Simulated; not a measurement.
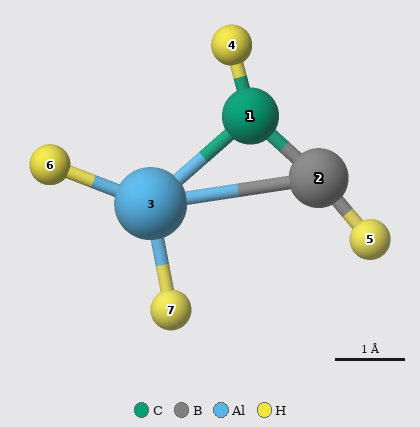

The structure (ball-and-stick view, seen on its broad side; atoms are numbered from 1 in the order of the input). Sticks mark near contacts. Bond lengths as drawn: Al–B 2.49 Å, Al–C 1.94 Å, Al–H 1.58 to 1.59 Å, B–C 1.35 Å, B–H 1.17 Å and C–H 1.08 Å.

## Run report: CH₄AlB, single-point calculation

System: CH₄AlB.
Method: RKS wB97M-V/def2-TZVPP.

The geometry comes from this level: PBE0-D4/def2-TZVP.

**Input file**
```yaml
crystal:
  periodic: [false, false, false]
  atoms:
    - {symbol: C, position_ang: [-0.564907, 0.808418, -0.319815]}
    - {symbol: B, position_ang: [0.185478, 0.416693, -1.374700]}
    - {symbol: Al, position_ang: [0.092884, -0.533773, 0.921591]}
    - {symbol: H, position_ang: [-1.300885, 1.493964, 0.062914]}
    - {symbol: H, position_ang: [0.894664, -0.034809, -2.195444]}
    - {symbol: H, position_ang: [-0.496841, -0.522217, 2.390528]}
    - {symbol: H, position_ang: [1.180466, -1.591729, 0.458811]}
basis:
  gaussian: {orbitals: def2-TZVPP}
hamiltonian: {xc: {name: wB97M-V}}
```

Hardware: 2 threads of Arm Neoverse V2, 23 GiB of memory available, shared host.

Command:
```bash
dft run in.yaml --threads 2 --pin off --events-out ev --progress --plain --max-ram 4352MiB
```

**The program's output**
```
Functional definition: wB97M-V
  name "wB97M-V"
  cite "Mardirossian & Head-Gordon, J. Chem. Phys. 144, 214110 (2016) doi:10.1063/1.4952647"
  cite "Becke, J. Chem. Phys. 107, 8554 (1997) doi:10.1063/1.475007"
  cite "Vydrov & Van Voorhis, J. Chem. Phys. 133, 244103 (2010) doi:10.1063/1.3521275"
  # Of w^i u^j: cxij and so on, Table III.
  parameter omega = 0.3/bohr
  parameter cx = 0.15
  parameter cx01 = 1.007
  parameter cx10 = 0.259
  parameter css00 = 0.443
  parameter css04 = -1.437
  parameter css10 = -4.535
  parameter css20 = -3.390
  parameter css43 = 4.278
  parameter cos00 = 1.000
  parameter cos10 = 1.358
  parameter cos20 = 2.924
  parameter cos21 = -8.812
  parameter cos60 = -1.390
  parameter cos61 = 9.142
  parameter b = 6.0
  parameter c = 0.01
  gx(w, u) = 1 - cx + cx01*u + cx10*w
  gss(w, u) = css00 + css04*u^4 + css10*w + css20*w^2 + css43*w^4*u^3
  gos(w, u) = cos00 + cos10*w + (cos20 + cos21*u)*w^2 + (cos60 + cos61*u)*w^6
  exchange = spin_sum(e_x_unif_sr(omega)*gx(b97_w, b97_u_x)) + cx*exact_x_sr(omega) + exact_x_lr(omega)
  correlation = spin_sum(e_c_pw_mod_same_spin*gss(b97_w, b97_u_same))
      + integral(e_c_pw_mod_opposite_spin*gos(b97_w_opposite, b97_u_opposite)) + vv10(b, c)
857 factors; their error is unknown
232 factors; integrals over basis functions are off by at most 1.6e-5 eV
mean field evaluation 1: about -8367.4701 eV, gradient 4.9e1 eV
mean field evaluation 2: about -8367.7218 eV, gradient 4.5e1 eV
mean field evaluation 4: about -8372.9712 eV, gradient 1.8e0 eV
mean field evaluation 8: about -8372.9864 eV, gradient 6.3e-2 eV
mean field evaluation 16: about -8372.9868 eV, gradient 5.0e-5 eV
mean field -8372.98684617 eV, -307.7015911825 hartree, gradient 5.0e-5 eV, S^2 0.000000; 0 other end points of the search recorded, 0 dependent functions left out
reference -8372.98689944 eV, -307.7015931402 hartree; 14, 14 occupied and 146, 146 virtual orbitals, 857 factors
Total energy: -8372.98689944 eV, -307.7015931402 hartree
```

**Summary**

| quantity | value |
| --- | --- |
| outcome | converged |
| total energy | −8372.9869 eV |
| SCF solution under orbital rotations | stable |
| wall time | 5 s (CPU time 9.7 s) |
| peak memory | 0.35 GiB |
